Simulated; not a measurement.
# NiHg4: one candidate structure

Aim: relax NiHg4 from this start, structure listed in a database for this formula (Im-3m, No. 229), and see where it ends.

Method: DFT PBE, scalar-relativistic, plane waves, PAW.

1 further run of the same task is left out (it didn't finish).

### Step 1. The system as given

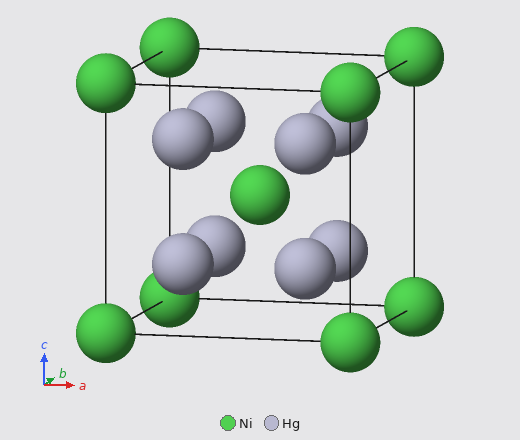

The starting structure, seen slightly off an axis (nickel green, mercury light grey). Atoms on the faces are drawn again on the opposite ones. The cell drawn here is the conventional one.

Structure file:

```
CELL_PARAMETERS angstrom
-3.04712 3.04712 3.04712
3.04712 -3.04712 3.04712
3.04712 3.04712 -3.04712
ATOMIC_POSITIONS crystal
Ni 0.00000 0.00000 0.00000
Hg 0.00000 0.00000 0.50000
Hg 0.50000 0.00000 0.00000
Hg 0.50000 0.50000 0.50000
Hg 0.00000 0.50000 0.00000
```

### Step 2. Probe: one point at the start

Input file input.yaml:

```yaml
crystal:
  lattice:
    - [-3.0471209603, 3.0471209603, 3.0471209603]
    - [3.0471209603, -3.0471209603, 3.0471209603]
    - [3.0471209603, 3.0471209603, -3.0471209603]
  atoms:
    - { symbol: Ni, position: [0.0, 0.0, 0.0], spin: 2.0 }
    - { symbol: Hg, position: [0.0, 0.0, 0.5] }
    - { symbol: Hg, position: [0.5, 0.0, 0.0] }
    - { symbol: Hg, position: [0.5, 0.5, 0.5] }
    - { symbol: Hg, position: [0.0, 0.5, 0.0] }
basis:
  ecutwfc: 420
kpoints:
  mp_grid: { grid: [4, 4, 4] }
hamiltonian:
  xc: pbe
scf:
  occupations: { method: gaussian, width: 0.1 }
  lower_state_search: "off"
output:
  forces: true
  stress: true
  eigenvalues: true
  populations: true
magnetization:
  spin_polarized: true
```

On the command line:

```console
dft run input.yaml --threads 1 --pin off --max-ram 2560MiB --backend cpu --events-out ev --progress --plain --runs-dir out
```

Output:

```text
Warning: RAYON_NUM_THREADS=1 ignored (pool sized by the plan → 1); use --threads N
Engine: dft, x86_64-unknown-linux-gnu
Pseudopotentials: kind: paw
Pseudopotential: Ni, paw, valence charge 18, recommended cutoff 420 eV (normal), Ni.paw
Pseudopotential: Hg, paw, valence charge 20, recommended cutoff 420 eV (normal), Hg.paw
Functional definition: PBE
  parameter kappa = 0.804
  parameter beta = 0.06672455060314922
  exchange = pbe_x(kappa = kappa, mu = beta*pi^2/3)
  correlation = pbe_c(beta = beta)
Crystal: 5 atoms, lattice volume = 113.169 Å³
Basis set: ecut = 420 eV, 2171 PW (Γ), exchange–correlation on 72×72×72 points (8 copies of the dense FFT grid, shifted against one another)
Bands: 60, of which v1, the nominal top of the filled ones, is band 49 counted from 1 (48 counted from 0)
Symmetry: 48 space group operations
Space group: Im-3m (ITA 229), of the structure as read, at distance tolerance 4.8e-5 Å
Magnetic group: BNS 229.140 (UNI 1642), of the structure as read, at distance tolerance 4.8e-5 Å
k-points: 8 of 64
Non-local potential: Ni, projectors of the file, l = 0: 3, l = 1: 2, l = 2: 3, l = 3: 1
Non-local potential: Hg, projectors of the file, l = 0: 3, l = 1: 2, l = 2: 2, l = 3: 1
PAW form: soft (Blöchl's): semilocal exchange-correlation on the pseudo side does not see the compensation charge
PAW one-centre angular grid: Ni, 590 points (default); XC on 64 Gauss nodes
PAW one-centre angular grid: Hg, 590 points (default); XC on 64 Gauss nodes
Initial density: superposition of atomic densities (chi_scale 0.1, normalization cell)
Starting moments: Σ|m| = 2 μB on 1 of 5 sites
Initial wavefunctions: pseudopotential atomic-orbital guess
Functional: x = pbe(κ = 0.804, μ = 0.2195149727645171), c = pbe(β = 0.06672455060314922)
SCF iter   1: F=—  HF=-61097.014827 eV  |F-HF|=—  |Δ(HF+E_count)|=         —  Δρ=1.53e-1 (↑2.01e-2 ↓1.53e-1)  dr2=2.62e1  dr2_m=6.62e0  M=0.095 μB ∫|m|=0.249 μB  β_m=0.30  ethr=3.10e-3  ⟨swp⟩=6.8  Hψ=3320  notcnv=0  defer=6
preconditioner: auto → Kerker (q_TF=auto, 2.664 Å⁻¹)  [metal: Δε(μ)=0.111 eV  Ē_g=11.165 eV  σ=0.100 eV  W_gap=0.50  n_scr=42 (ndim 8)  ℏωp=26.6 eV  f_vac=0.082  D(μ)=1.47/eV (n_scr^D=12)]
spin=Collinear: Kerker preconditioning applied to the charge; magnetization (m = ρ↑ − ρ↓) channel mixes plain (no charge-response kernel on spin).
SCF iter   2: F=—  HF=-61094.071701 eV  |F-HF|=—  |Δ(HF+E_count)|=    2.94e0  Δρ=7.64e-2 (↑7.64e-2 ↓4.63e-2)  dr2=2.43e0  dr2_m=3.51e0  M=0.427 μB ∫|m|=0.777 μB  β_m=0.30  ethr=3.10e-3  ⟨swp⟩=3.8  Hψ=2019  notcnv=0  defer=76
Mixer restart at iter 2: flushing history
preconditioner: auto → Resta (q_TF=auto, 2.664 Å⁻¹)  ε∞=6.9  [insulator: Δε(μ)=0.139 eV  Ē_g=10.957 eV  σ=0.100 eV  W_gap=0.67  n_scr=42 (ndim 8)  ℏωp=26.6 eV  f_vac=0.080  D(μ)=2.65/eV (n_scr^D=12)  ε∞_Penn≈6.9]
spin=Collinear: Resta preconditioning applied to the charge; magnetization (m = ρ↑ − ρ↓) channel mixes plain (no charge-response kernel on spin).
spin-set hold released at iteration 2 (the charge has settled, or the pull on large starting moments outlasts its swing): the magnetisation degrees of freedom join the quasi-Newton model from the next iteration; the mixer history was flushed
SCF iter   3: F=—  HF=-61093.693332 eV  |F-HF|=—  |Δ(HF+E_count)|=   3.78e-1  Δρ=6.41e-2 (↑3.71e-2 ↓6.41e-2)  dr2=3.03e0  dr2_m=2.53e0  M=0.409 μB ∫|m|=0.582 μB  β_m=0.61  ethr=2.48e-3  ⟨swp⟩=2.1  Hψ=1898  notcnv=0  defer=81
SCF iter   4: F=—  HF=-61093.729308 eV  |F-HF|=—  |Δ(HF+E_count)|=   3.60e-2  Δρ=6.92e-2 (↑6.92e-2 ↓2.39e-2)  dr2=6.02e0  dr2_m=5.77e-1  M=0.134 μB ∫|m|=0.638 μB  β_m=0.65  ethr=2.48e-3  ⟨swp⟩=2.9  Hψ=1297  notcnv=0  defer=81
SCF iter   5: F=—  HF=-61093.405714 eV  |F-HF|=—  |Δ(HF+E_count)|=   3.24e-1  Δρ=1.43e-2 (↑1.43e-2 ↓6.66e-3)  dr2=3.71e-1  dr2_m=1.61e-2  M=0.006 μB ∫|m|=0.214 μB  β_m=0.72  ethr=2.48e-3  ⟨swp⟩=2.0  Hψ=1495  notcnv=0  defer=81
SCF iter   6: F=—  HF=-61093.389696 eV  |F-HF|=—  |Δ(HF+E_count)|=   1.60e-2  Δρ=3.12e-3 (↑2.79e-3 ↓3.12e-3)  dr2=2.67e-2  dr2_m=3.19e-4  M=0.004 μB ∫|m|=0.100 μB  β_m=0.86  ethr=3.79e-4  ⟨swp⟩=1.9  Hψ=1079  notcnv=0  defer=81
SCF iter   7: F=—  HF=-61093.390409 eV  |F-HF|=—  |Δ(HF+E_count)|=   7.13e-4  Δρ=2.38e-3 (↑1.14e-3 ↓2.38e-3)  dr2=1.09e-2  dr2_m=4.26e-4  M=0.011 μB ∫|m|=0.083 μB  β_m=0.93  ethr=2.73e-5  ⟨swp⟩=1.2  Hψ=987  notcnv=0  defer=78
SCF iter   8: F=—  HF=-61093.390277 eV  |F-HF|=—  |Δ(HF+E_count)|=   1.31e-4  Δρ=1.51e-3 (↑1.51e-3 ↓4.31e-4)  dr2=3.35e-3  dr2_m=3.23e-4  M=0.009 μB ∫|m|=0.061 μB  β_m=0.97  ethr=1.11e-5  ⟨swp⟩=1.9  Hψ=935  notcnv=0  defer=78
SCF iter   9: F=—  HF=-61093.390267 eV  |F-HF|=—  |Δ(HF+E_count)|=   1.08e-5  Δρ=6.48e-4 (↑6.71e-5 ↓6.48e-4)  dr2=4.58e-4  dr2_m=9.44e-5  M=0.010 μB ∫|m|=0.037 μB  β_m=0.98  ethr=3.42e-6  ⟨swp⟩=1.5  Hψ=950  notcnv=0  defer=78
SCF iter  10: F=—  HF=-61093.390286 eV  |F-HF|=—  |Δ(HF+E_count)|=   1.97e-5  Δρ=2.31e-4 (↑2.31e-4 ↓1.56e-4)  dr2=9.72e-6  dr2_m=3.79e-5  M=0.007 μB ∫|m|=0.023 μB  β_m=0.99  ethr=4.67e-7  ⟨swp⟩=1.5  Hψ=928  notcnv=0  defer=78
SCF iter  11: F=—  HF=-61093.390329 eV  |F-HF|=—  |Δ(HF+E_count)|=   4.28e-5  Δρ=4.18e-4 (↑4.18e-4 ↓2.13e-4)  dr2=3.41e-4  dr2_m=1.11e-5  M=0.005 μB ∫|m|=0.011 μB  β_m=0.99  ethr=9.92e-9  ⟨swp⟩=2.3  Hψ=1629  notcnv=0  defer=78
SCF iter  12: F=—  HF=-61093.390316 eV  |F-HF|=—  |Δ(HF+E_count)|=   1.33e-5  Δρ=1.60e-4 (↑1.60e-4 ↓5.57e-5)  dr2=3.94e-5  dr2_m=2.95e-6  M=0.003 μB ∫|m|=0.005 μB  β_m=1.00  ethr=9.92e-9  ⟨swp⟩=2.4  Hψ=1564  notcnv=0  defer=78
SCF iter  13: F=—  HF=-61093.390315 eV  |F-HF|=—  |Δ(HF+E_count)|=   9.01e-7  Δρ=1.39e-5 (↑8.24e-6 ↓1.39e-5)  dr2=8.07e-8  dr2_m=1.11e-7  M=0.001 μB ∫|m|=0.001 μB  β_m=1.00  ethr=9.92e-9  ⟨swp⟩=1.8  Hψ=1186  notcnv=0  defer=78
iter 14 did not close the SCF: its close was put off for a magnetic moment that had not settled (scf_convergence_deferred on its scf_iter line)
SCF iter  14: F=-61093.390315 eV  HF=-61093.390315 eV  |F-HF|=6.43e-8  |Δ(HF+E_count)|=   6.05e-8  Δρ=6.30e-6 (↑6.30e-6 ↓3.40e-6)  dr2=6.00e-8  dr2_m=5.82e-9  M=0.000 μB ∫|m|=0.000 μB  β_m=0.94  ethr=8.24e-11  ⟨swp⟩=12.4  Hψ=4124  notcnv=0
iter 15 did not close the SCF: its close was put off for a magnetic moment that had not settled (scf_convergence_deferred on its scf_iter line)
SCF iter  15: F=-61093.390315 eV  HF=-61093.390315 eV  |F-HF|=7.57e-10  |Δ(HF+E_count)|=   7.51e-9  Δρ=1.26e-6 (↑9.61e-7 ↓1.26e-6)  dr2=2.65e-9  dr2_m=5.25e-10  M=0.000 μB ∫|m|=0.000 μB  β_m=0.97  ethr=6.12e-11  ⟨swp⟩=2.0  Hψ=2654  notcnv=0
SCF iter  16: F=-61093.390315 eV  HF=-61093.390315 eV  |F-HF|=1.63e-9  |Δ(HF+E_count)|=   3.01e-9  Δρ=8.54e-7 (↑6.46e-7 ↓8.54e-7)  dr2=1.92e-9  dr2_m=5.05e-11  M=0.000 μB ∫|m|=0.000 μB  ethr=2.71e-12  ⟨swp⟩=1.0  Hψ=2379  notcnv=0
WARN: the starting moments were not kept: the SCF closed with an absolute magnetisation of 6.5e-5 μB, where they sum to 2 μB in size (1 site). That is at most 0.1 of that sum. Measured as dr2_m measures the in/out step, that magnetisation stands 8.8e-10 eV from none, at or under the dr2_threshold of 1.0e-7 eV: it is no larger than a step whose dr2_m would equal this threshold. The system may hold no moment; this SCF shows only that its start led to no more than that. To try another start: raise the starting moments (crystal.atoms[].spin, magnetization.per_species, magnetization.initial_magnetization, or on a non-collinear deck that types none of these the spinor_matrix: blocks that start its atoms; where the total moment is fixed, keep their sum and leave initial_magnetization as it is; typed ones take the place of any that the run laid by itself, positive ones on a crystal's lanthanoids without a Hubbard term where scf.initial_density.shell_occupations: [] is typed) or, if the notice of its spin-set hold's release reads "site moments contracting" or "site moments show no strong build", lengthen the hold (scf.mixing.spin_hold: { on: { confirm: 4 } }). Each may lead to a state that holds a moment. A second SCF, from the converged charge density, with the starting moments and any scf.initial_density.shell_occupations laid on it anew, would have followed, and was not run: the deck does not ask for one (magnetization.retry_lost_moments is false, the default). To let it run, set magnetization.retry_lost_moments: true and run the deck again, where that key's refused combinations let it; where memory then withholds it, that run's warning says so.
SCF 1 converged in 16 iterations: F = -61093.390315 eV  dr2 = 1.92e-9
SCF converged after 16 iterations
Magnetization: 0.0000 μB (49.0000 up, 49.0000 down)
Absolute magnetization: 0.0001 μB (∫|ρ↑−ρ↓|, with the PAW one-centre terms)
Spin contamination: 0.0000 ħ² per cell (⟨S²⟩ above its minimum at these occupations)
Per-site moments (μB) at R_I (Å): [(-1.0935022453818555e-5, 1.0885397160098316), (1.4333838681745926e-6, 1.0885397160098316), (1.4333838679667682e-6, 1.0885397160098316), (1.4333838681439681e-6, 1.0885397160098316), (1.4333838679716064e-6, 1.0885397160098316)]
Free energy (F): -61093.390315 eV
Harris-Foulkes:  -61093.390315 eV  (|F-HF|=1.63e-9)
Internal energy: -61093.367233 eV  (E = F + TS)
E sigma→0 (E₀):  -61093.378774 eV
Entropy (-TS):   -0.023082 eV (-4.616 meV/atom)
Fermi energy:    14.126099 eV
--- Per-component energies (eV) ---
  E_band       = -1992.047259
  E_kinetic    = 2701.096757
  E_local      = -15557.826772  (includes V_loc(G=0)·N_el)
  E_nonlocal   = 928.181464
  E_hartree    = 6698.805717
  E_xc         = -967.833034
  E_vxc        = -1160.328317  (∫ρ·V_xc dr)
  E_paw        = -41412.020475  (= ΣΔE_a)
  E_vpaw       = -2300.790045  (= ΣTr[D̂ρ^β])
  E_aug_tail   = 0.004090  (compensation charges beyond the density's cutoff)
  E_ewald      = -13483.774980
  E_smearing   = -0.023082  (= −TS)
  E_closure    = 0.000000  (closes the sum)
  Σ components = -61093.390315   (vs F -61093.390315, Δ=0.00e0)
--- Forces (eV/Å), atoms counted from 1 ---
  atom   1  Ni    -0.00000000     0.00000000    -0.00000000
  atom   2  Hg     0.00000000    -0.00000000    -0.00000000
  atom   3  Hg     0.00000000    -0.00000000    -0.00000000
  atom   4  Hg     0.00000000     0.00000000    -0.00000000
  atom   5  Hg     0.00000000    -0.00000000     0.00000000
  max |Σ_I F_I| component: 7.20e-29 eV/Å
--- Stress (GPa, compression-positive) ---
        2.086388       0.000000      -0.000000
        0.000000       2.086388      -0.000000
       -0.000000      -0.000000       2.086388
  P = ⅓ Tr σ = 2.0864 GPa (20.864 kbar)
--- Band table (eV; the first three rows and the last of 16) ---
  k-point 0 ↑: bands = ["-101.0856", "-101.0836", "-101.0836", "-101.0836", "-88.9015", "-49.5690", "-49.5690", "-49.5690", "-49.5384", "-49.5384", "-49.5384", "-49.5135", "-49.5080", "-49.5080", "-49.5080", "-49.4968", "-49.4968", "-49.3008", "-49.3008", "-49.3008", "4.7356", "5.7453", "5.7453", "5.9599", "6.0671", "6.0671", "6.1377", "6.1377", "6.1377", "6.9759", "6.9759", "6.9759", "7.2724", "7.2724", "7.2724", "7.7204", "7.7204", "7.7204", "8.3265", "8.3265", "8.3265", "12.1651", "12.1651", "12.1651", "12.7812", "12.7812", "13.8898", "13.8898", "13.8898", "15.1389", "15.1389", "15.1389", "15.2065", "15.2065", "15.2065", "19.2656", "20.9568", "20.9568", "22.6671", "22.6671"]
  k-point 1 ↑: bands = ["-101.0853", "-101.0839", "-101.0836", "-101.0836", "-88.9015", "-49.5671", "-49.5591", "-49.5590", "-49.5356", "-49.5356", "-49.5323", "-49.5186", "-49.5127", "-49.5120", "-49.5064", "-49.5029", "-49.4990", "-49.3100", "-49.3051", "-49.3008", "5.1832", "5.8805", "6.0007", "6.0895", "6.2355", "6.2410", "6.3380", "6.3737", "6.4056", "6.8275", "6.9582", "7.0168", "7.0864", "7.2726", "7.2868", "7.5336", "7.6381", "7.6407", "7.7632", "8.0090", "8.0212", "10.5807", "11.5575", "11.9384", "12.3010", "12.6657", "12.7061", "12.7501", "14.1577", "14.2366", "14.9041", "15.9020", "17.3735", "17.6785", "18.0421", "20.5872", "20.8379", "20.9842", "21.9225", "22.6581"]
  k-point 2 ↑: bands = ["-101.0846", "-101.0846", "-101.0836", "-101.0836", "-88.9015", "-49.5653", "-49.5484", "-49.5417", "-49.5313", "-49.5297", "-49.5280", "-49.5209", "-49.5204", "-49.5176", "-49.5175", "-49.5031", "-49.5027", "-49.3199", "-49.3094", "-49.3009", "5.7045", "5.9709", "6.1779", "6.5262", "6.5582", "6.6630", "6.6929", "6.7894", "6.8059", "6.8473", "6.8890", "6.9006", "6.9183", "6.9711", "7.2488", "7.3941", "7.4799", "7.5180", "7.5340", "7.5431", "7.9204", "7.9729", "11.1492", "11.7215", "11.8460", "12.3122", "12.6046", "12.6344", "14.1123", "14.1577", "14.9557", "17.6527", "18.6334", "18.7856", "18.8971", "21.4609", "21.9996", "22.3295", "22.7642", "23.3646"]
  k-point 7 ↓: bands = ["-101.0846", "-101.0846", "-101.0846", "-101.0826", "-88.9015", "-49.5592", "-49.5431", "-49.5431", "-49.5431", "-49.5415", "-49.5415", "-49.5088", "-49.5088", "-49.5088", "-49.4996", "-49.4996", "-49.4996", "-49.3202", "-49.3202", "-49.3202", "5.9189", "5.9189", "5.9189", "5.9962", "5.9962", "5.9962", "6.3134", "6.3134", "6.3134", "7.0576", "7.0576", "7.0576", "7.1740", "7.1740", "7.1740", "7.6920", "7.8305", "7.8305", "8.3653", "8.3653", "10.0026", "10.6126", "10.6126", "10.6126", "11.3563", "11.3563", "12.0731", "12.0731", "12.0731", "13.4336", "13.4336", "17.7330", "18.6803", "18.6803", "18.6803", "21.7374", "23.4767", "23.4767", "23.4767", "26.8712"]
--- Löwdin populations: 5 sites ---
  site symbol       q [e]    m [muB]
     0     Ni     18.1346    -0.0000
     1     Hg     19.5544    -0.0000
     2     Hg     19.5544    -0.0000
     3     Hg     19.5544    -0.0000
     4     Hg     19.5544    -0.0000
  spilling = 0.016814 (of n_electrons = 98.000000)
```

It took 5.3 s on 1 thread of Intel Xeon 6975P-C (Granite Rapids), shared host; peak memory 0.46 GiB.

Site by site:

| atom | Löwdin electrons |
| --- | --- |
| Ni1 | 18.13 |
| Hg2 | 19.55 |
| Hg3 | 19.55 |
| Hg4 | 19.55 |
| Hg5 | 19.55 |

The Löwdin counts miss 1.65 of the 98 electrons, which the atomic orbitals do not span, so they are no charges.

Read-out: pressure 2.1 GPa, largest force 0.00 eV/Å, gap on this mesh none (metal). The gap decides the next run's mesh: 10×10×10 points.

[end of part 1 of 2]
